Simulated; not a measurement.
**CH₇Si₂₄: geometry relaxation (part 1 of 4)**

System: CH₇Si₂₄ (slab, 32 atoms in the cell).
Method: DFT PBE+D3(BJ), scalar-relativistic, plane waves, PAW, spin-polarised.

The structure derives from an entry of the Crystallography Open Database. The input holds or restrains some coordinates. Forces given for the steps count only the free coordinates. Figures and captions count atoms from 1; the log counts them from 0 in places.

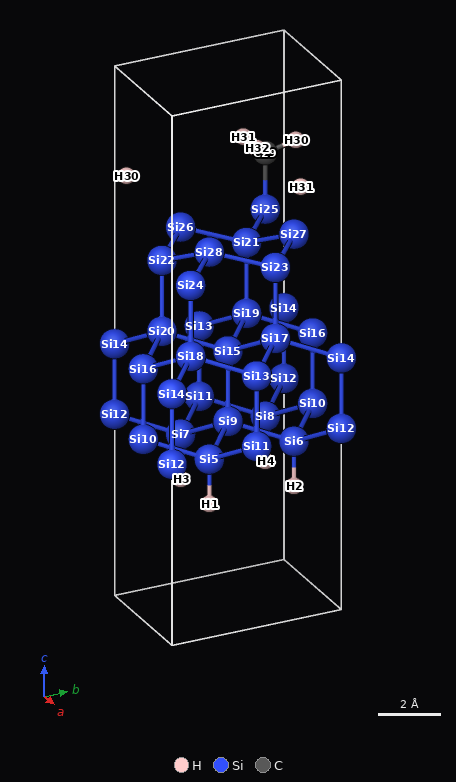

The structure as given in the input (ball-and-stick view of the cell of the calculation, with the vacuum cut short, seen slightly off an axis; atoms are numbered from 1 in the order of the input). An atom can appear more than once, as a periodic image.

**Input file**
```yaml
crystal:
  lattice:
    - [7.6671910561, 0.0, 0.0]
    - [-3.833595528, 6.6399822302, 0.0]
    - [0.0, 0.0, 27.9055666492]
  atoms:
    - { symbol: H, position: [0.6666666667, 0.3333333333, 0.3045987242] }
    - { symbol: H, position: [0.6666666667, 0.8333333333, 0.3045987242] }
    - { symbol: H, position: [0.1666666667, 0.3333333333, 0.3045987242] }
    - { symbol: H, position: [0.1666666667, 0.8333333333, 0.3045987242] }
    - { symbol: Si, position: [0.6666666667, 0.3333333333, 0.3579930888] }
    - { symbol: Si, position: [0.6666666667, 0.8333333333, 0.3579930888] }
    - { symbol: Si, position: [0.1666666667, 0.3333333333, 0.3579930888] }
    - { symbol: Si, position: [0.1666666667, 0.8333333333, 0.3579930888] }
    - { symbol: Si, position: [0.5, 0.5, 0.3860351429] }
    - { symbol: Si, position: [0.5, 0.0, 0.3860351429] }
    - { symbol: Si, position: [0.0, 0.5, 0.3860351429] }
    - { symbol: Si, position: [0.0, 0.0, 0.3860351429] }
    - { symbol: Si, position: [0.0, 0.5, 0.4702154402] }
    - { symbol: Si, position: [0.0, 0.0, 0.4702154402] }
    - { symbol: Si, position: [0.5, 0.5, 0.4702154402] }
    - { symbol: Si, position: [0.5, 0.0, 0.4702154402] }
    - { symbol: Si, position: [0.8333333333, 0.6666666667, 0.4979021582] }
    - { symbol: Si, position: [0.8333333333, 0.1666666667, 0.4979021582] }
    - { symbol: Si, position: [0.3333333333, 0.6666666667, 0.4979021582] }
    - { symbol: Si, position: [0.3333333333, 0.1666666667, 0.4979021582] }
    - { symbol: Si, position: [0.3333333333, 0.6666666667, 0.5825971329] }
    - { symbol: Si, position: [0.3333333333, 0.1666666667, 0.5825971329] }
    - { symbol: Si, position: [0.8333333333, 0.6666666667, 0.5825971329] }
    - { symbol: Si, position: [0.8333333333, 0.1666666667, 0.5825971329] }
    - { symbol: Si, position: [0.1666666667, 0.8333333333, 0.6052651626] }
    - { symbol: Si, position: [0.1666666667, 0.3333333333, 0.6052651626] }
    - { symbol: Si, position: [0.6666666667, 0.8333333333, 0.6052651626] }
    - { symbol: Si, position: [0.6666666667, 0.3333333333, 0.6052651626] }
    - { symbol: C, position: [0.1666666667, 0.8333333333, 0.6726352334], spin: 1.0 }
    - { symbol: H, position: [0.2431726143, 0.9875888457, 0.6859946452] }
    - { symbol: H, position: [0.0124111543, 0.7555837686, 0.6859946452] }
    - { symbol: H, position: [0.2444162314, 0.7568273857, 0.6859946452] }
basis:
  ecutwfc: 420
kpoints:
  mp_grid: { grid: [6, 6, 1] }
hamiltonian:
  xc: pbe
  dispersion: d3bj
scf:
  occupations: { method: gaussian, width: 0.05 }
output:
  forces: true
  eigenvalues: true
  populations: true
  write_density: true
  write_potential: true
  elf: true
  volumetric_format: npy
magnetization:
  spin_polarized: true
relax:
  adjacent_minimum: "off"
  f_tol: 0.03
  max_steps: 70
  constraints: [{ sites: [0, 1, 2, 3, 4, 5, 6, 7, 8, 9, 10, 11] }]
efield:
  axis: 3
  dipole_correction: true
```

Hardware: 4 threads of AMD EPYC (Zen 5), 128 GiB of memory available, shared host.

Launch command:
```bash
dft run input.yaml --threads 4 --pin off --max-ram 10240MiB --backend cpu --events-out ev --progress --plain --runs-dir out
```

**Output**
```
Engine: dft, x86_64-unknown-linux-gnu
Pseudopotentials: kind: paw
Pseudopotential: H, paw, valence charge 1, recommended cutoff 420 eV (normal), H.paw
Pseudopotential: Si, paw, valence charge 4, recommended cutoff 420 eV (normal), Si.paw
Pseudopotential: C, paw, valence charge 4, recommended cutoff 420 eV (normal), C.paw
Functional definition: PBE
  parameter kappa = 0.804
  parameter beta = 0.06672455060314922
  exchange = pbe_x(kappa = kappa, mu = beta*pi^2/3)
  correlation = pbe_c(beta = beta)
Crystal: 32 atoms, lattice volume = 1420.673 Å³
Basis set: ecut = 420 eV, 27735 PW (Γ), exchange–correlation on 108×108×384 points (8 copies of the dense FFT grid, shifted against one another)
Bands: 86, of which v1, the nominal top of the filled ones, is band 54 counted from 1 (53 counted from 0)
Symmetry: 3 space group operations
k-points: 8 of 36 (time reversal used)
Non-local potential: H, projectors of the file, l = 0: 2, l = 1: 1
Non-local potential: Si, projectors of the file, l = 0: 2, l = 1: 2, l = 2: 2
Non-local potential: C, projectors of the file, l = 0: 2, l = 1: 2, l = 2: 1
PAW form: soft (Blöchl's): semilocal exchange-correlation on the pseudo side does not see the compensation charge
PAW one-centre angular grid: H, 110 points (default); XC on 64 Gauss nodes
PAW one-centre angular grid: Si, 110 points (default); XC on 64 Gauss nodes
PAW one-centre angular grid: C, 110 points (default); XC on 64 Gauss nodes
Initial density: superposition of atomic densities (neutral atoms: chi_scale 0, normalization atom)
Starting moments: Σ|m| = 1 μB on 1 of 32 sites
Initial wavefunctions: pseudopotential atomic-orbital guess
Functional: x = pbe(κ = 0.804, μ = 0.2195149727645171), c = pbe(β = 0.06672455060314922)
SCF iter   1: F=—  HF=-15630.836224 eV  |F-HF|=—  |Δ(HF+E_count)|=         —  Δρ=2.14e-2 (↑1.74e-2 ↓2.14e-2)  dr2=2.27e1  dr2_m=2.50e-1  M=0.009 μB ∫|m|=0.225 μB  β_m=0.30  ethr=3.10e-3  p=-0.000 e·Å  D=-9.06e-9 V/Å  ΔV_dip=0.00 eV  dr2_dipole=8.39e-2  V_vac-E_F(+/−)=6.25/6.25 eV  ⟨swp⟩=7.8  Hψ=7632  notcnv=0  defer=158
efield: sawtooth ramp at fractional position 0.9453 (placed from the atoms, in the widest stretch of the axis that holds none; the zero of the levels goes with the place), width 0.1000; the density the first Hamiltonian is built on has a dipole p = -0.000 e·Å; the dipole correction subtracts the counter field D = -9.06e-9 V/Å, which shifts the + side's vacuum level by +0.00 eV against the − side's; the planar-averaged density in the ramp window peaks in size at 5.3e-7 e/Å³
preconditioner: auto → LDOS  [metal: Δε(μ)=0.039 eV  Ē_g=8.579 eV  σ=0.050 eV  W_gap=0.42  n_scr=134 (ndim 8)  ℏωp=10.1 eV  f_vac=0.544  D(μ)=8.22/eV (n_scr^D=26)]
spin=Collinear: LDOS preconditioning applied to the charge; magnetization (m = ρ↑ − ρ↓) channel mixes plain (no charge-response kernel on spin).
SCF iter   2: F=—  HF=-15626.431814 eV  |F-HF|=—  |Δ(HF+E_count)|=    4.40e0  Δρ=1.27e-2 (↑1.14e-2 ↓1.27e-2)  dr2=8.02e0  dr2_m=1.34e-1  M=0.009 μB ∫|m|=0.182 μB  β_m=0.30  ethr=3.10e-3  p=-0.089 e·Å  D=-1.13e-2 V/Å  ΔV_dip=0.32 eV  dr2_dipole=1.41e-1  V_vac-E_F(+/−)=5.83/5.52 eV  ⟨swp⟩=2.4  Hψ=2567  notcnv=0  defer=380  κ⁻¹=1.0e0(r=1)
preconditioner: auto → Resta (q_TF=auto, 1.773 Å⁻¹)  ε∞=2.4  [insulator: Δε(μ)=0.050 eV  Ē_g=8.573 eV  σ=0.050 eV  W_gap=0.52  n_scr=134 (ndim 8)  ℏωp=10.2 eV  f_vac=0.550  D(μ)=7.81/eV (n_scr^D=26)  ε∞_Penn≈2.4  vacuum switching on, ρ_ref=5.3e-3 e/Å³]
spin=Collinear: Resta preconditioning applied to the charge; magnetization (m = ρ↑ − ρ↓) channel mixes plain (no charge-response kernel on spin).
SCF iter   3: F=—  HF=-15624.655037 eV  |F-HF|=—  |Δ(HF+E_count)|=    1.78e0  Δρ=5.89e-3 (↑5.89e-3 ↓5.11e-3)  dr2=1.43e0  dr2_m=7.38e-2  M=0.006 μB ∫|m|=0.150 μB  β_m=0.30  ethr=3.10e-3  p=0.066 e·Å  D=8.35e-3 V/Å  ΔV_dip=-0.23 eV  dr2_dipole=5.77e-2  V_vac-E_F(+/−)=4.96/5.20 eV  ⟨swp⟩=2.8  Hψ=2354  notcnv=0  defer=397  κ⁻¹=1.7e-1(r=2)
SCF iter   4: F=—  HF=-15624.472498 eV  |F-HF|=—  |Δ(HF+E_count)|=   1.83e-1  Δρ=3.70e-3 (↑3.70e-3 ↓3.03e-3)  dr2=4.98e-1  dr2_m=4.09e-2  M=0.006 μB ∫|m|=0.119 μB  β_m=0.30  ethr=1.33e-3  p=-0.067 e·Å  D=-8.55e-3 V/Å  ΔV_dip=0.24 eV  dr2_dipole=3.94e-2  V_vac-E_F(+/−)=4.82/4.58 eV  ⟨swp⟩=2.0  Hψ=1478  notcnv=0  defer=406  κ⁻¹=6.4e-2(r=3)
SCF iter   5: F=—  HF=-15624.413218 eV  |F-HF|=—  |Δ(HF+E_count)|=   5.93e-2  Δρ=1.61e-3 (↑1.61e-3 ↓1.47e-3)  dr2=4.06e-2  dr2_m=2.22e-2  M=0.005 μB ∫|m|=0.098 μB  β_m=0.30  ethr=4.65e-4  p=0.009 e·Å  D=1.18e-3 V/Å  ΔV_dip=-0.03 eV  dr2_dipole=3.60e-4  V_vac-E_F(+/−)=4.48/4.52 eV  ⟨swp⟩=2.4  Hψ=2050  notcnv=0  defer=413  κ⁻¹=5.0e-3(r=4)
SCF iter   6: F=—  HF=-15624.428984 eV  |F-HF|=—  |Δ(HF+E_count)|=   1.58e-2  Δρ=1.08e-3 (↑1.05e-3 ↓1.08e-3)  dr2=7.94e-3  dr2_m=1.27e-2  M=0.005 μB ∫|m|=0.078 μB  β_m=0.30  ethr=3.79e-5  p=0.006 e·Å  D=7.09e-4 V/Å  ΔV_dip=-0.02 eV  dr2_dipole=1.95e-4  V_vac-E_F(+/−)=4.41/4.43 eV  ⟨swp⟩=2.1  Hψ=1903  notcnv=0  defer=413  κ⁻¹=3.1e-4(r=5)
SCF iter   7: F=—  HF=-15624.437785 eV  |F-HF|=—  |Δ(HF+E_count)|=   8.80e-3  Δρ=7.86e-4 (↑7.51e-4 ↓7.86e-4)  dr2=1.69e-3  dr2_m=7.28e-3  M=0.004 μB ∫|m|=0.063 μB  β_m=0.31  ethr=7.43e-6  p=0.016 e·Å  D=2.08e-3 V/Å  ΔV_dip=-0.06 eV  dr2_dipole=1.66e-7  V_vac-E_F(+/−)=4.37/4.43 eV  ⟨swp⟩=2.0  Hψ=1854  notcnv=0  defer=413
Mixer restart at iter 7: flushing history
spin-set hold released at iteration 7 (site moments contracting): the magnetisation degrees of freedom join the quasi-Newton model from the next iteration; the mixer history was flushed
SCF iter   8: F=—  HF=-15624.441332 eV  |F-HF|=—  |Δ(HF+E_count)|=   3.55e-3  Δρ=5.87e-4 (↑5.70e-4 ↓5.87e-4)  dr2=8.82e-4  dr2_m=4.15e-3  M=0.004 μB ∫|m|=0.051 μB  β_m=0.42  ethr=1.58e-6  p=0.017 e·Å  D=2.13e-3 V/Å  ΔV_dip=-0.06 eV  dr2_dipole=3.78e-5  V_vac-E_F(+/−)=4.37/4.43 eV  ⟨swp⟩=2.0  Hψ=1768  notcnv=0  defer=413  κ⁻¹=1.0e0(r=1)
density mixer auto → broyden: gapped, with many states about μ (density of states about μ 0.41 of a free-electron gas's, 134 screened modes)
SCF iter   9: F=—  HF=-15624.445955 eV  |F-HF|=—  |Δ(HF+E_count)|=   4.62e-3  Δρ=1.53e-4 (↑1.53e-4 ↓1.46e-4)  dr2=4.00e-4  dr2_m=2.73e-4  M=0.003 μB ∫|m|=0.020 μB  β_m=0.30  ethr=8.24e-7  p=0.026 e·Å  D=3.36e-3 V/Å  ΔV_dip=-0.09 eV  dr2_dipole=1.18e-4  V_vac-E_F(+/−)=4.35/4.44 eV  ⟨swp⟩=3.0  Hψ=2095  notcnv=0  defer=413  κ⁻¹=1.3e-1(r=2)
SCF iter  10: F=—  HF=-15624.446265 eV  |F-HF|=—  |Δ(HF+E_count)|=   3.09e-4  Δρ=7.11e-5 (↑7.11e-5 ↓5.43e-5)  dr2=3.01e-5  dr2_m=4.79e-5  M=0.003 μB ∫|m|=0.011 μB  β_m=0.30  ethr=3.74e-7  p=0.024 e·Å  D=3.07e-3 V/Å  ΔV_dip=-0.09 eV  dr2_dipole=2.90e-7  V_vac-E_F(+/−)=4.35/4.43 eV  ⟨swp⟩=2.0  Hψ=1846  notcnv=0  defer=413  κ⁻¹=4.2e-3(r=3)
SCF iter  11: F=—  HF=-15624.446344 eV  |F-HF|=—  |Δ(HF+E_count)|=   7.93e-5  Δρ=3.37e-5 (↑3.37e-5 ↓2.95e-5)  dr2=4.94e-6  dr2_m=1.23e-5  M=0.003 μB ∫|m|=0.007 μB  β_m=0.30  ethr=2.10e-8  p=0.024 e·Å  D=3.11e-3 V/Å  ΔV_dip=-0.09 eV  dr2_dipole=2.29e-8  V_vac-E_F(+/−)=4.35/4.43 eV  ⟨swp⟩=30.2  Hψ=18407  notcnv=0  κ⁻¹=9.1e-4(r=4)
SCF iter  12: F=—  HF=-15624.446366 eV  |F-HF|=—  |Δ(HF+E_count)|=   2.22e-5  Δρ=1.37e-5 (↑1.37e-5 ↓1.31e-5)  dr2=5.45e-7  dr2_m=2.24e-6  M=0.003 μB ∫|m|=0.005 μB  β_m=1.20  ethr=4.61e-9  p=0.024 e·Å  D=3.11e-3 V/Å  ΔV_dip=-0.09 eV  dr2_dipole=3.36e-8  V_vac-E_F(+/−)=4.34/4.43 eV  ⟨swp⟩=15.5  Hψ=11446  notcnv=0  κ⁻¹=5.4e-4(r=5)
SCF iter  13: F=-15624.446371 eV  HF=-15624.446371 eV  |F-HF|=7.42e-10  |Δ(HF+E_count)|=   4.78e-6  Δρ=1.49e-6 (↑1.25e-6 ↓1.49e-6)  dr2=1.01e-7  dr2_m=5.57e-9  M=0.003 μB ∫|m|=0.003 μB  ethr=5.10e-10  p=0.025 e·Å  D=3.13e-3 V/Å  ΔV_dip=-0.09 eV  dr2_dipole=9.75e-12  V_vac-E_F(+/−)=4.34/4.43 eV  ⟨swp⟩=15.1  Hψ=11167  notcnv=0
WARN: the starting moments were not kept: the SCF closed with an absolute magnetisation of 2.9e-3 μB, where they sum to 1 μB in size (1 site). That is at most 0.1 of that sum. Measured as dr2_m measures the in/out step, that magnetisation stands 3.2e-7 eV from none, at or under the dr2_threshold of 2.3e-5 eV: it is no larger than a step whose dr2_m would equal this threshold. The system may hold no moment; this SCF shows only that its start led to no more than that. To try another start: raise the starting moments (crystal.atoms[].spin, magnetization.per_species, magnetization.initial_magnetization, or on a non-collinear deck that types none of these the spinor_matrix: blocks that start its atoms; where the total moment is fixed, keep their sum and leave initial_magnetization as it is; typed ones take the place of any that the run laid by itself, positive ones on a crystal's lanthanoids without a Hubbard term where scf.initial_density.shell_occupations: [] is typed) or, if the notice of its spin-set hold's release reads "site moments contracting" or "site moments show no strong build", lengthen the hold (scf.mixing.spin_hold: { on: { confirm: 4 } }). Each may lead to a state that holds a moment. A second SCF, from the converged charge density, with the starting moments and any scf.initial_density.shell_occupations laid on it anew, would have followed, and was not run: the deck does not ask for one (magnetization.retry_lost_moments is false, the default). To let it run, set magnetization.retry_lost_moments: true and run the deck again, where that key's refused combinations let it; where memory then withholds it, that run's warning says so.
SCF 1 converged in 13 iterations: F = -15624.446371 eV  dr2 = 1.01e-7
  greatest PAW one-centre occupation: 0.657 electrons in one spin orbital (limit 2), on the C atom at site 28 (counted from 0), in its partial waves of l = 0
relax step   1: F+E_penalty+E_count = -15624.44637085 eV  Δ(F+E_penalty+E_count) = +0.000e0 eV  max|allowed force component| = 5.404e-1 eV/Å  Δτ_max = 0.0000 Å  (13 SCF iters, dr2 threshold 2.25e-5 eV, accepted)
Initial density: handed on by an earlier stage of this run
Starting moments: Σ|m| = 1 μB on 1 of 32 sites; this step starts from the density that it was given
Initial wavefunctions: those handed on with the density
iter 1 solved again at ethr=5.34e-4 eV; its pass at ethr=3.10e-3 eV (dr2=5.71e-1 eV) is discarded
```

Cost: the PBE+D3(BJ) relaxation behind this (32 atoms in its input) took 8.3 min (wall time) on 4 threads of AMD EPYC 9R45 (Zen 5). The machine was shared, and the program was a development build.
